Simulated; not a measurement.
# PbTe₀.₁₈₈Se₀.₈₁₂: bonds in an alloy

A rock-salt alloy, PbTe₀.₁₈₈Se₀.₈₁₂, in a cell of 64 atoms. A PBE calculation by the program (a plane-wave cutoff of 420 eV and 2 × 2 × 2 k-points). The mixed sites were filled with the most evenly mixed of several hundred random fillings, and cell and atoms were relaxed.

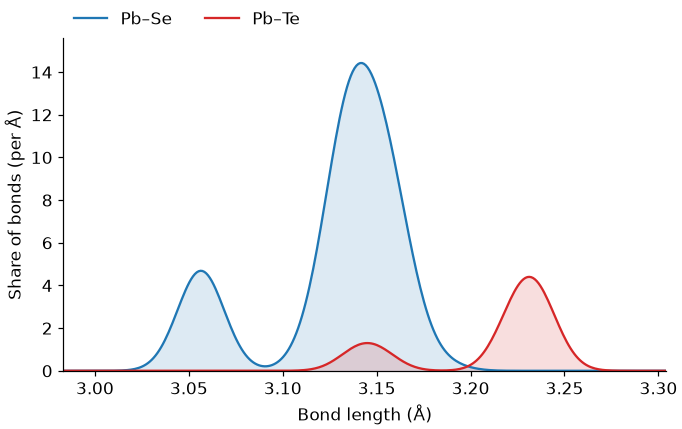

Pb–Se bonds average 3.128 Å and Pb–Te bonds 3.212 Å. That is a difference of 0.08 Å between atoms that share one kind of site, so the atoms round them have to move. The mean over all bonds is 3.144 Å. The curves are smoothed by 0.011 Å.

The run (cell relaxation, PBE, Te3Pb16Se13, 64 atoms, k-mesh 2×2×2, cutoff 420 eV) took 11 min on 8 threads of Arm Neoverse V2, shared host.
